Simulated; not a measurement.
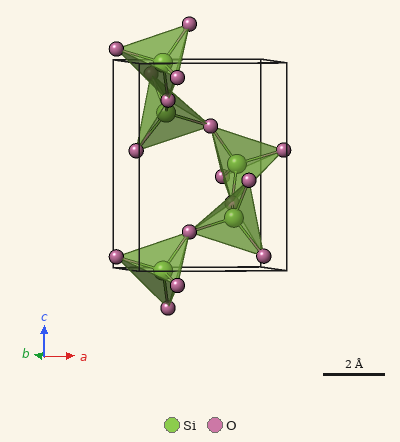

**Figure 1.** The input geometry (polyhedral view of the cell of the calculation, seen at an oblique angle; polyhedra are completed across the faces of the cell). An atom can appear more than once, as a periodic image.

**Geometry relaxation, with input and output: SiO$_{2}$ (part 1 of 2)**

System: SiO$_{2}$ (P4₃2₁2, 12 atoms in the cell).
Method: DFT LDA, scalar-relativistic, plane waves, PAW, no spin polarisation.

The structure derives from an entry of the Crystallography Open Database. It belongs to a series of runs on one base structure; here: cell and atoms relaxed tightly for response.

**The program's output**
```
Engine: dft, x86_64-unknown-linux-gnu
Pseudopotentials: kind: paw
Pseudopotential: Si, paw, valence charge 4, recommended cutoff 420 eV (normal), Si.paw
Pseudopotential: O, paw, valence charge 6, recommended cutoff 420 eV (normal), O.paw
Functional definition: SPW92
  exchange = slater_x
  correlation = pw_c
Crystal: 12 atoms, lattice volume = 167.435 Å³
Basis set: ecut = 420 eV, 3291 PW (Γ)
Bands: 44, of which v1, the nominal top of the filled ones, is band 32 counted from 1 (31 counted from 0)
Symmetry: 8 space group operations
Space group: P43212 (ITA 96), of the structure as read, at distance tolerance 5.5e-5 Å
k-points: 30 of 144 (time reversal used)
Non-local potential: Si, projectors of the file, l = 0: 2, l = 1: 2, l = 2: 2
Non-local potential: O, projectors of the file, l = 0: 2, l = 1: 2, l = 2: 1
PAW form: soft (Blöchl's): semilocal exchange-correlation on the pseudo side does not see the compensation charge
PAW frozen core: Si, regenerated for the run's functional, and the local potential with it (the file was generated under x = pbe(κ = 0.804, μ = 0.2195149727645171), c = pbe(β = 0.06672455060314922))
PAW frozen core: O, regenerated for the run's functional, and the local potential with it (the file was generated under x = pbe(κ = 0.804, μ = 0.2195149727645171), c = pbe(β = 0.06672455060314922))
PAW one-centre angular grid: Si, 110 points (default); XC on 64 Gauss nodes
PAW one-centre angular grid: O, 110 points (default); XC on 64 Gauss nodes
Initial density: superposition of atomic densities (neutral atoms: chi_scale 0, normalization atom), corrected by the library's trained network
Initial wavefunctions: pseudopotential atomic-orbital guess
Functional: x = slater, c = lda
SCF iter   1: F=—  HF=-6890.810639 eV  |F-HF|=—  |Δ(HF+E_count)|=         —  Δρ=1.24e-2  dr2=2.31e-1  ethr=1.77e-3  ⟨swp⟩=4.8  Hψ=5654  notcnv=0  defer=283
preconditioner: auto → Resta (q_TF=auto, 2.324 Å⁻¹)  ε∞=3.0  [insulator: Δε(μ)=5.394 eV  Ē_g=16.413 eV  n_scr=36 (ndim 8)  ℏωp=23.0 eV  f_vac=0.210  ε∞_Penn≈3.0]
SCF iter   2: F=—  HF=-6890.745288 eV  |F-HF|=—  |Δ(HF+E_count)|=   6.54e-2  Δρ=3.34e-3  dr2=6.17e-3  ethr=3.60e-4  ⟨swp⟩=2.0  Hψ=2335  notcnv=0  defer=295
SCF iter   3: F=—  HF=-6890.743591 eV  |F-HF|=—  |Δ(HF+E_count)|=   1.70e-3  Δρ=1.50e-3  dr2=2.15e-3  ethr=9.63e-6  ⟨swp⟩=2.8  Hψ=1959  notcnv=0  defer=297
SCF iter   4: F=—  HF=-6890.742950 eV  |F-HF|=—  |Δ(HF+E_count)|=   6.41e-4  Δρ=2.04e-4  dr2=8.67e-5  ethr=3.36e-6  ⟨swp⟩=1.0  Hψ=1158  notcnv=0  defer=295
SCF iter   5: F=—  HF=-6890.742957 eV  |F-HF|=—  |Δ(HF+E_count)|=   7.64e-6  Δρ=3.10e-5  dr2=1.86e-6  ethr=1.35e-7  ⟨swp⟩=2.0  Hψ=1879  notcnv=0  defer=259
SCF iter   6: F=-6890.742959 eV  HF=-6890.742959 eV  |F-HF|=3.80e-8  |Δ(HF+E_count)|=   1.08e-6  Δρ=5.38e-6  dr2=5.96e-8  ethr=1.56e-10  ⟨swp⟩=14.9  Hψ=8383  notcnv=0
SCF 1 converged in 6 iterations: F = -6890.742959 eV  dr2 = 5.96e-8
  greatest PAW one-centre occupation: 0.858 electrons in one spin orbital (limit 2), on the O atom at site 11 (counted from 0), in its partial waves of l = 0
relax step   1: F+E_penalty+E_count = -6890.74295855 eV  Δ(F+E_penalty+E_count) = +0.000e0 eV  max|allowed force component| = 1.179e-3 eV/Å  Δτ_max = 0.0000 Å  P = +0.009 GPa  Ω = 167.435 Å³  (6 SCF iters, dr2 threshold 1.00e-7 eV, accepted)
Crystal: 12 atoms, lattice volume = 167.467 Å³
Initial density: handed on by an earlier stage of this run
Initial wavefunctions: those handed on with the density
iter 1 solved again at ethr=4.27e-9 eV; its pass at ethr=3.10e-3 eV (dr2=2.73e-6 eV) is discarded
SCF iter   1: F=—  HF=-6890.742821 eV  |F-HF|=—  |Δ(HF+E_count)|=         —  Δρ=5.29e-5  dr2=2.83e-6  ethr=4.27e-9  ⟨swp⟩=2.0  Hψ=4800  notcnv=0  defer=162
preconditioner: auto → Resta (q_TF=auto, 2.324 Å⁻¹)  ε∞=2.9  [insulator: Δε(μ)=5.556 eV  Ē_g=16.521 eV  n_scr=36 (ndim 8)  ℏωp=23.0 eV  f_vac=0.198  ε∞_Penn≈2.9]
SCF iter   2: F=—  HF=-6890.742821 eV  |F-HF|=—  |Δ(HF+E_count)|=   6.22e-7  Δρ=2.80e-5  dr2=6.48e-7  ethr=4.27e-9  ⟨swp⟩=2.9  Hψ=1911  notcnv=0  defer=162
SCF iter   3: F=—  HF=-6890.742820 eV  |F-HF|=—  |Δ(HF+E_count)|=   9.32e-8  Δρ=8.43e-6  dr2=8.89e-8  ethr=1.01e-9  ⟨swp⟩=2.1  Hψ=2126  notcnv=0  defer=162
SCF iter   4: F=-6890.742820 eV  HF=-6890.742820 eV  |F-HF|=1.85e-9  |Δ(HF+E_count)|=   1.53e-8  Δρ=1.40e-6  dr2=2.98e-9  ethr=6.00e-12  ⟨swp⟩=7.5  Hψ=7656  notcnv=0
SCF 2 converged in 4 iterations: F = -6890.742820 eV  dr2 = 2.98e-9
  greatest PAW one-centre occupation: 0.858 electrons in one spin orbital (limit 2), on the O atom at site 4 (counted from 0), in its partial waves of l = 0
relax step   2: F+E_penalty+E_count = -6890.74282040 eV  Δ(F+E_penalty+E_count) = +1.381e-4 eV  max|allowed force component| = 1.889e-3 eV/Å  Δτ_max = 0.0003 Å  P = +0.003 GPa  Ω = 167.467 Å³  energy of the carried Pulay correction = -1.491e-4 eV  (4 SCF iters, dr2 threshold 3.84e-9 eV, accepted)
Crystal: 12 atoms, lattice volume = 167.599 Å³
iter 1 solved again at ethr=8.38e-8 eV; its pass at ethr=3.10e-3 eV (dr2=5.36e-5 eV) is discarded
SCF iter   1: F=—  HF=-6890.742235 eV  |F-HF|=—  |Δ(HF+E_count)|=         —  Δρ=2.28e-4  dr2=5.66e-5  ethr=8.38e-8  ⟨swp⟩=2.6  Hψ=4777  notcnv=0  defer=292
preconditioner: auto → Resta (q_TF=auto, 2.324 Å⁻¹)  ε∞=2.9  [insulator: Δε(μ)=5.555 eV  Ē_g=16.519 eV  n_scr=36 (ndim 8)  ℏωp=22.9 eV  f_vac=0.199  ε∞_Penn≈2.9]
SCF iter   2: F=—  HF=-6890.742221 eV  |F-HF|=—  |Δ(HF+E_count)|=   1.37e-5  Δρ=1.19e-4  dr2=1.28e-5  ethr=8.38e-8  ⟨swp⟩=2.7  Hψ=1897  notcnv=0  defer=162
SCF iter   3: F=—  HF=-6890.742218 eV  |F-HF|=—  |Δ(HF+E_count)|=   2.70e-6  Δρ=3.49e-5  dr2=1.50e-6  ethr=1.99e-8  ⟨swp⟩=2.9  Hψ=2160  notcnv=0  defer=162
SCF iter   4: F=—  HF=-6890.742218 eV  |F-HF|=—  |Δ(HF+E_count)|=   5.38e-7  Δρ=6.45e-6  dr2=4.68e-8  ethr=2.35e-9  ⟨swp⟩=2.0  Hψ=1886  notcnv=0  defer=162
SCF iter   5: F=—  HF=-6890.742218 eV  |F-HF|=—  |Δ(HF+E_count)|=   2.04e-8  Δρ=1.05e-6  dr2=1.97e-9  ethr=7.31e-11  ⟨swp⟩=2.1  Hψ=2085  notcnv=0  defer=162
SCF iter   6: F=-6890.742218 eV  HF=-6890.742218 eV  |F-HF|=2.91e-11  |Δ(HF+E_count)|=   1.89e-9  Δρ=1.42e-7  dr2=3.12e-11  ethr=1.40e-12  ⟨swp⟩=9.9  Hψ=6802  notcnv=0
SCF 3 converged in 6 iterations: F = -6890.742218 eV  dr2 = 3.12e-11
  greatest PAW one-centre occupation: 0.858 electrons in one spin orbital (limit 2), on the O atom at site 10 (counted from 0), in its partial waves of l = 0
relax step   3: F+E_penalty+E_count = -6890.74221778 eV  Δ(F+E_penalty+E_count) = +6.026e-4 eV  max|allowed force component| = 2.271e-3 eV/Å  Δτ_max = 0.0015 Å  P = -0.009 GPa  Ω = 167.599 Å³  energy of the carried Pulay correction = -7.738e-4 eV  (6 SCF iters, dr2 threshold 8.98e-10 eV, accepted)
Crystal: 12 atoms, lattice volume = 167.724 Å³
iter 1 solved again at ethr=9.34e-8 eV; its pass at ethr=3.10e-3 eV (dr2=5.98e-5 eV) is discarded
SCF iter   1: F=—  HF=-6890.741662 eV  |F-HF|=—  |Δ(HF+E_count)|=         —  Δρ=2.44e-4  dr2=6.37e-5  ethr=9.34e-8  ⟨swp⟩=2.9  Hψ=4702  notcnv=0  defer=248
preconditioner: auto → Resta (q_TF=auto, 2.324 Å⁻¹)  ε∞=2.9  [insulator: Δε(μ)=5.554 eV  Ē_g=16.519 eV  n_scr=36 (ndim 8)  ℏωp=22.9 eV  f_vac=0.200  ε∞_Penn≈2.9]
SCF iter   2: F=—  HF=-6890.741645 eV  |F-HF|=—  |Δ(HF+E_count)|=   1.69e-5  Δρ=1.27e-4  dr2=1.53e-5  ethr=9.34e-8  ⟨swp⟩=2.0  Hψ=1878  notcnv=0  defer=162
SCF iter   3: F=—  HF=-6890.741640 eV  |F-HF|=—  |Δ(HF+E_count)|=   5.91e-6  Δρ=3.02e-5  dr2=1.08e-6  ethr=2.39e-8  ⟨swp⟩=2.7  Hψ=1986  notcnv=0  defer=162
SCF iter   4: F=—  HF=-6890.741641 eV  |F-HF|=—  |Δ(HF+E_count)|=   1.66e-6  Δρ=6.63e-6  dr2=4.12e-8  ethr=1.68e-9  ⟨swp⟩=2.0  Hψ=1982  notcnv=0  defer=162
SCF iter   5: F=—  HF=-6890.741641 eV  |F-HF|=—  |Δ(HF+E_count)|=   1.00e-8  Δρ=1.21e-6  dr2=2.05e-9  ethr=6.45e-11  ⟨swp⟩=2.2  Hψ=2090  notcnv=0  defer=162
SCF iter   6: F=-6890.741641 eV  HF=-6890.741641 eV  |F-HF|=3.37e-11  |Δ(HF+E_count)|=   1.77e-9  Δρ=1.48e-7  dr2=3.75e-11  ethr=1.94e-12  ⟨swp⟩=9.5  Hψ=6653  notcnv=0
SCF 4 converged in 6 iterations: F = -6890.741641 eV  dr2 = 3.75e-11
relax step   4: F+E_penalty+E_count = -6890.74164118 eV  Δ(F+E_penalty+E_count) = +5.766e-4 eV  max|allowed force component| = 1.280e-3 eV/Å  Δτ_max = 0.0017 Å  P = -0.005 GPa  Ω = 167.724 Å³  energy of the carried Pulay correction = -1.361e-3 eV  (6 SCF iters, dr2 threshold 1.24e-9 eV, accepted)
Crystal: 12 atoms, lattice volume = 167.736 Å³
iter 1 solved again at ethr=1.96e-9 eV; its pass at ethr=3.10e-3 eV (dr2=1.25e-6 eV) is discarded
SCF iter   1: F=—  HF=-6890.741589 eV  |F-HF|=—  |Δ(HF+E_count)|=         —  Δρ=3.76e-5  dr2=1.34e-6  ethr=1.96e-9  ⟨swp⟩=2.7  Hψ=4892  notcnv=0  defer=19
preconditioner: auto → Resta (q_TF=auto, 2.324 Å⁻¹)  ε∞=2.9  [insulator: Δε(μ)=5.555 eV  Ē_g=16.520 eV  n_scr=36 (ndim 8)  ℏωp=22.9 eV  f_vac=0.200  ε∞_Penn≈2.9]
SCF iter   2: F=—  HF=-6890.741588 eV  |F-HF|=—  |Δ(HF+E_count)|=   3.61e-7  Δρ=1.95e-5  dr2=3.49e-7  ethr=1.96e-9  ⟨swp⟩=1.8  Hψ=1710  notcnv=0  defer=19
SCF iter   3: F=—  HF=-6890.741588 eV  |F-HF|=—  |Δ(HF+E_count)|=   9.81e-8  Δρ=1.53e-6  dr2=2.68e-9  ethr=5.45e-10  ⟨swp⟩=2.9  Hψ=2170  notcnv=0  defer=19
SCF iter   4: F=—  HF=-6890.741588 eV  |F-HF|=—  |Δ(HF+E_count)|=  6.68e-10  Δρ=7.05e-7  dr2=6.24e-10  ethr=4.18e-12  ⟨swp⟩=2.0  Hψ=2117  notcnv=0  defer=19
SCF iter   5: F=-6890.741588 eV  HF=-6890.741588 eV  |F-HF|=5.46e-12  |Δ(HF+E_count)|=  8.19e-11  Δρ=2.29e-7  dr2=7.78e-11  ethr=1.00e-12  ⟨swp⟩=6.4  Hψ=7424  notcnv=0
SCF 5 converged in 5 iterations: F = -6890.741588 eV  dr2 = 7.78e-11
  greatest PAW one-centre occupation: 0.858 electrons in one spin orbital (limit 2), on the O atom at site 6 (counted from 0), in its partial waves of l = 0
relax step   5: F+E_penalty+E_count = -6890.74158830 eV  Δ(F+E_penalty+E_count) = +5.289e-5 eV  max|allowed force component| = 1.581e-4 eV/Å  Δτ_max = 0.0002 Å  P = +0.002 GPa  Ω = 167.736 Å³  energy of the carried Pulay correction = -1.414e-3 eV  (5 SCF iters, dr2 threshold 1.02e-10 eV, accepted)
Initial wavefunctions: pseudopotential atomic-orbital guess (no wavefunctions were taken with the density)
iter 1 solved again at ethr=4.79e-8 eV; its pass at ethr=3.10e-3 eV (dr2=3.06e-5 eV) is discarded
SCF iter   1: F=—  HF=-6890.743023 eV  |F-HF|=—  |Δ(HF+E_count)|=         —  Δρ=5.09e-5  dr2=1.56e-7  ethr=4.79e-8  ⟨swp⟩=3.4  Hψ=9187  notcnv=0  defer=299
preconditioner: auto → Resta (q_TF=auto, 2.324 Å⁻¹)  ε∞=2.9  [insulator: Δε(μ)=5.555 eV  Ē_g=16.531 eV  n_scr=36 (ndim 8)  ℏωp=22.9 eV  f_vac=0.200  ε∞_Penn≈2.9]
SCF iter   2: F=—  HF=-6890.743031 eV  |F-HF|=—  |Δ(HF+E_count)|=   7.86e-6  Δρ=2.54e-5  dr2=3.92e-8  ethr=2.44e-10  ⟨swp⟩=2.1  Hψ=2094  notcnv=0  defer=294
SCF iter   3: F=—  HF=-6890.743033 eV  |F-HF|=—  |Δ(HF+E_count)|=   2.01e-6  Δρ=5.36e-6  dr2=4.21e-9  ethr=6.12e-11  ⟨swp⟩=2.2  Hψ=1912  notcnv=0  defer=294
SCF iter   4: F=—  HF=-6890.743033 eV  |F-HF|=—  |Δ(HF+E_count)|=   7.92e-8  Δρ=1.15e-7  dr2=1.33e-11  ethr=6.58e-12  ⟨swp⟩=2.0  Hψ=1891  notcnv=0  defer=294
SCF iter   5: F=-6890.743033 eV  HF=-6890.743033 eV  |F-HF|=1.82e-12  |Δ(HF+E_count)|=  1.82e-12  Δρ=2.50e-8  dr2=4.94e-13  ethr=1.00e-12  ⟨swp⟩=15.9  Hψ=9162  notcnv=0
SCF 6 converged in 5 iterations: F = -6890.743033 eV  dr2 = 4.94e-13
relax step   6: F+E_penalty+E_count = -6890.74303320 eV  Δ(F+E_penalty+E_count) = -1.445e-3 eV  max|allowed force component| = 1.561e-4 eV/Å  Δτ_max = 0.0000 Å  P = +0.016 GPa  Ω = 167.736 Å³  stress off target by 1.94e-2 GPa  SCF on the basis re-selected at this cell (its energy is not comparable with the rows above)  (5 SCF iters)
basis re-selected at this cell: Δ(F+E_penalty+E_count) = -1.445e-3 eV, ΔP = +0.014 GPa vs the last step (what re-selecting the basis moved, of the pressure what is left beyond the Pulay correction that the steps carried, after the strain that the cell walked since its last selection, with what the two solves' SCF thresholds leave and, on support functions, any second-order correction that the steps lacked; it is no measure of the basis error at this ecutwfc). This SCF's stress stands 1.94e-2 GPa from its target on what of the cell is left free (relax.cell.stress_tol is 1.00e-2 GPa) and its largest allowed force component is 1.56e-4 eV/Å (relax.f_tol is 1.00e-3 eV/Å): not within both, so this SCF does not close the relaxation
Crystal: 12 atoms, lattice volume = 167.836 Å³
iter 1 solved again at ethr=4.95e-8 eV; its pass at ethr=3.10e-3 eV (dr2=3.17e-5 eV) is discarded
SCF iter   1: F=—  HF=-6890.742577 eV  |F-HF|=—  |Δ(HF+E_count)|=         —  Δρ=1.73e-4  dr2=3.17e-5  ethr=4.95e-8  ⟨swp⟩=3.0  Hψ=4906  notcnv=0  defer=162
preconditioner: auto → Resta (q_TF=auto, 2.323 Å⁻¹)  ε∞=2.9  [insulator: Δε(μ)=5.553 eV  Ē_g=16.518 eV  n_scr=36 (ndim 8)  ℏωp=22.9 eV  f_vac=0.200  ε∞_Penn≈2.9]
SCF iter   2: F=—  HF=-6890.742569 eV  |F-HF|=—  |Δ(HF+E_count)|=   7.60e-6  Δρ=9.04e-5  dr2=7.14e-6  ethr=4.95e-8  ⟨swp⟩=2.3  Hψ=1885  notcnv=0  defer=162
SCF iter   3: F=—  HF=-6890.742567 eV  |F-HF|=—  |Δ(HF+E_count)|=   2.20e-6  Δρ=2.60e-5  dr2=8.22e-7  ethr=1.12e-8  ⟨swp⟩=2.7  Hψ=2209  notcnv=0  defer=162
SCF iter   4: F=—  HF=-6890.742567 eV  |F-HF|=—  |Δ(HF+E_count)|=   2.56e-7  Δρ=4.70e-6  dr2=2.09e-8  ethr=1.28e-9  ⟨swp⟩=2.0  Hψ=1878  notcnv=0  defer=162
SCF iter   5: F=-6890.742567 eV  HF=-6890.742567 eV  |F-HF|=7.49e-10  |Δ(HF+E_count)|=   8.67e-9  Δρ=7.37e-7  dr2=8.28e-10  ethr=1.47e-12  ⟨swp⟩=8.1  Hψ=7666  notcnv=0
SCF 7 converged in 5 iterations: F = -6890.742567 eV  dr2 = 8.28e-10
relax step   7: F+E_penalty+E_count = -6890.74256665 eV  Δ(F+E_penalty+E_count) = +4.666e-4 eV  max|allowed force component| = 1.503e-4 eV/Å  Δτ_max = 0.0011 Å  P = +0.000 GPa  Ω = 167.836 Å³  energy of the carried Pulay correction = -4.722e-4 eV  (5 SCF iters, dr2 threshold 9.43e-10 eV, accepted)
iter 1 solved again at ethr=5.15e-8 eV; its pass at ethr=3.10e-3 eV (dr2=3.30e-5 eV) is discarded
SCF iter   1: F=—  HF=-6890.742834 eV  |F-HF|=—  |Δ(HF+E_count)|=         —  Δρ=3.66e-6  dr2=4.13e-9  ethr=5.15e-8  ⟨swp⟩=3.2  Hψ=9150  notcnv=0  defer=299
eigensolver tolerance schedule: the retry pair's looser diagonalisation over-reported the residual by 7982.64 of it (diagonalisation noise at 0.15 of the residual, at the tolerance the schedule requests for it); recorded, not acted on — ethr = c·dr2/N_el stays at c = 1.0e-1
preconditioner: auto → Resta (q_TF=auto, 2.323 Å⁻¹)  ε∞=2.9  [insulator: Δε(μ)=5.553 eV  Ē_g=16.530 eV  n_scr=36 (ndim 8)  ℏωp=22.9 eV  f_vac=0.200  ε∞_Penn≈2.9]
SCF iter   2: F=—  HF=-6890.742835 eV  |F-HF|=—  |Δ(HF+E_count)|=   7.18e-7  Δρ=1.77e-6  dr2=1.20e-9  ethr=6.46e-12  ⟨swp⟩=3.5  Hψ=3054  notcnv=0  defer=294
SCF iter   3: F=—  HF=-6890.742835 eV  |F-HF|=—  |Δ(HF+E_count)|=  4.98e-10  Δρ=6.70e-7  dr2=1.78e-10  ethr=1.87e-12  ⟨swp⟩=2.2  Hψ=1884  notcnv=0  defer=294
SCF iter   4: F=—  HF=-6890.742835 eV  |F-HF|=—  |Δ(HF+E_count)|=  1.51e-10  Δρ=8.38e-8  dr2=9.94e-12  ethr=1.00e-12  ⟨swp⟩=1.0  Hψ=1164  notcnv=0  defer=294
SCF iter   5: F=-6890.742835 eV  HF=-6890.742835 eV  |F-HF|=9.09e-13  |Δ(HF+E_count)|=  5.46e-12  Δρ=2.46e-8  dr2=1.16e-12  ethr=1.00e-12  ⟨swp⟩=15.0  Hψ=8586  notcnv=0
SCF 8 converged in 5 iterations: F = -6890.742835 eV  dr2 = 1.16e-12
relax step   8: F+E_penalty+E_count = -6890.74283506 eV  Δ(F+E_penalty+E_count) = -2.684e-4 eV  max|allowed force component| = 1.563e-4 eV/Å  Δτ_max = 0.0000 Å  P = +0.005 GPa  Ω = 167.836 Å³  stress off target by 4.74e-3 GPa  SCF on the basis re-selected at this cell (its energy is not comparable with the rows above)  (5 SCF iters)
```

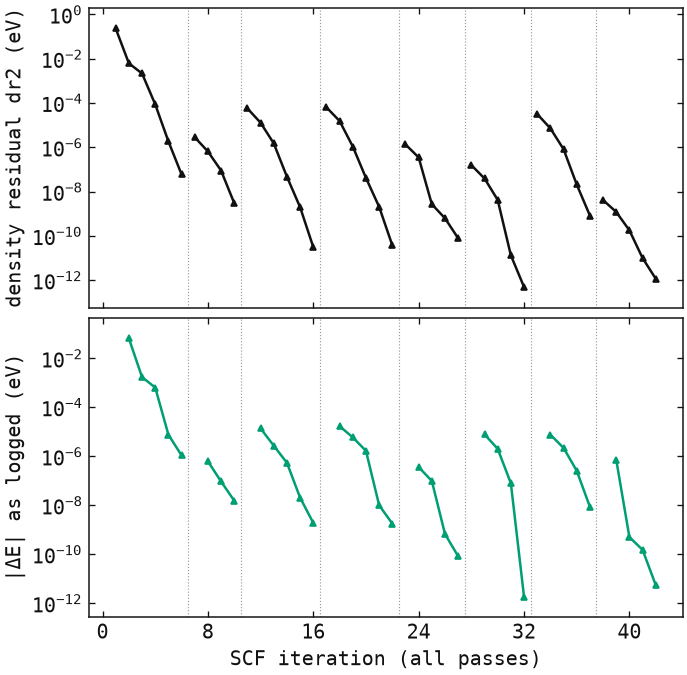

**Figure 2.** Convergence of the self-consistent field: density residual dr2 and size of the energy change against the SCF iteration. The dotted lines part the SCF passes of the relaxation: geometry steps, rejected trials and re-solves on a re-selected basis. The 8 passes take 4 to 6 iterations each, 42 in all.

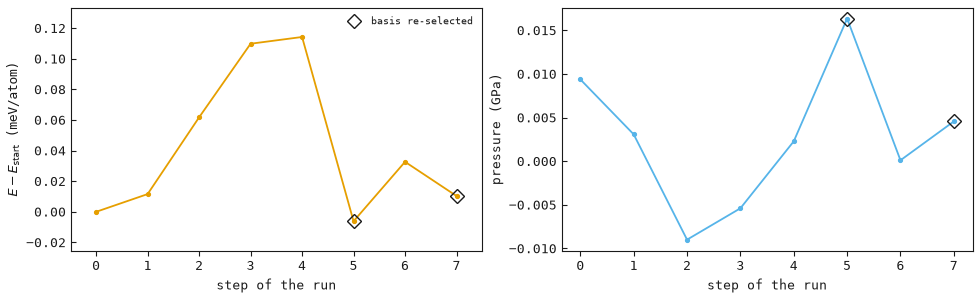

**Figure 3.** Progress of the relaxation, step by step (the first geometry is step 0 here and step 1 in the log). The energy rises by next to nothing (0.0 meV per atom) in 5 geometry steps. The largest force component goes from 0.0012 to 0.00016 eV/Å. Pressure: 0.01 GPa at the start and 0.00 GPa at the end. 1 further SCF at an unchanged geometry re-selected the plane-wave basis for the new cell. The largest moves relative to the cell, 0.005 Å, are those of 8 atoms (O5, O6, O7, O8 and others). By element the largest moves are O 0.005 Å, Si 0.003 Å. Cell: a = b 4.941 → 4.943 Å (+0.1 %), c 6.860 → 6.868 Å (+0.1 %). Volume +0.2 %. The space group stays P4_32_12 (No. 96). The energy change given includes the shifts at the re-selections in mid-walk, which come without any move. A last SCF at the same geometry on a re-selected plane-wave basis shifts the energy by next to nothing (0.0 meV per atom). (Atoms are counted from 1 in the order of the input.)

```
basis re-selected at this cell: Δ(F+E_penalty+E_count) = -2.684e-4 eV, ΔP = +0.004 GPa vs the last step (what re-selecting the basis moved, of the pressure what is left beyond the Pulay correction that the steps carried, after the strain that the cell walked since its last selection, with what the two solves' SCF thresholds leave and, on support functions, any second-order correction that the steps lacked; it is no measure of the basis error at this ecutwfc). This SCF's stress stands 4.74e-3 GPa from its target on what of the cell is left free (relax.cell.stress_tol is 1.00e-2 GPa) and its largest allowed force component is 1.56e-4 eV/Å (relax.f_tol is 1.00e-3 eV/Å): within both
SCF converged after 5 iterations
Free energy (F): -6890.742835 eV
Harris-Foulkes:  -6890.742835 eV  (|F-HF|=9.09e-13)
Internal energy: -6890.742835 eV  (E = F + TS)
E sigma→0 (E₀):  -6890.742835 eV
Fermi energy:    1.255836 eV
```

A run of the LDA cell relaxation behind this (12 atoms in its input) took 38 s (wall time) on 4 threads of AMD EPYC 7R43 (Zen 3), with a peak memory of 0.61 GiB. The command was `dft run input.yaml --threads 4 --pin off --max-ram 12288MiB --backend cpu --events-out ev --progress --plain --runs-dir out`. The host was shared, and the program was a development build.
